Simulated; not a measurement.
# The crystal structure of K₂SnCl₆

K₂SnCl₆ in the monoclinic space group P2₁/c; a = 7.047 Å, b = 7.277 Å, c = 12.111 Å and β = 125.0°. Cell and atoms were relaxed with PBEsol.

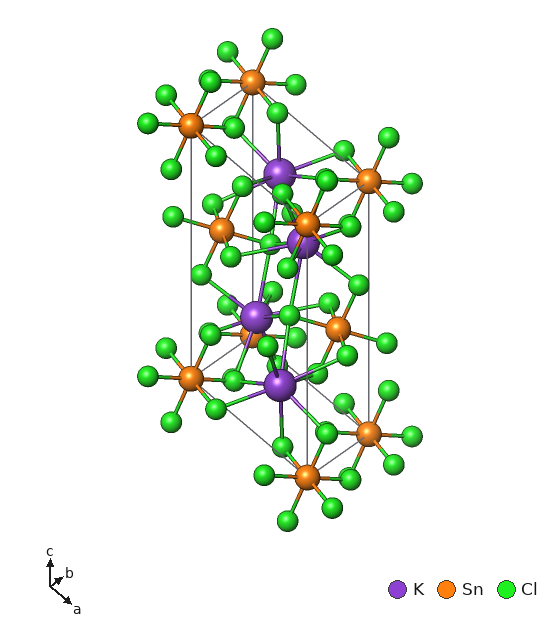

Thin lines mark the conventional cell. Atoms beyond the cell are drawn where they complete the neighbours of those inside.

## Exercises

1. How many Cl atoms surround each K, and how far away?
2. How many Cl atoms surround each Sn, and how are they arranged?

## Answers

1. Eight Cl, 3.17–3.40 Å away.
2. Six Cl, at the corners of an octahedron, 2.44–2.45 Å away.

The structure is taken as given: this run doesn't tell whether it is the form that the compound takes at room conditions.

Cost of the run (cell relaxation, PBEsol, K2SnCl6, 18 atoms, k-mesh 5×4×3, cutoff 420 eV): 1.9 min of wall time on 4 threads of Arm Neoverse V1, shared host.
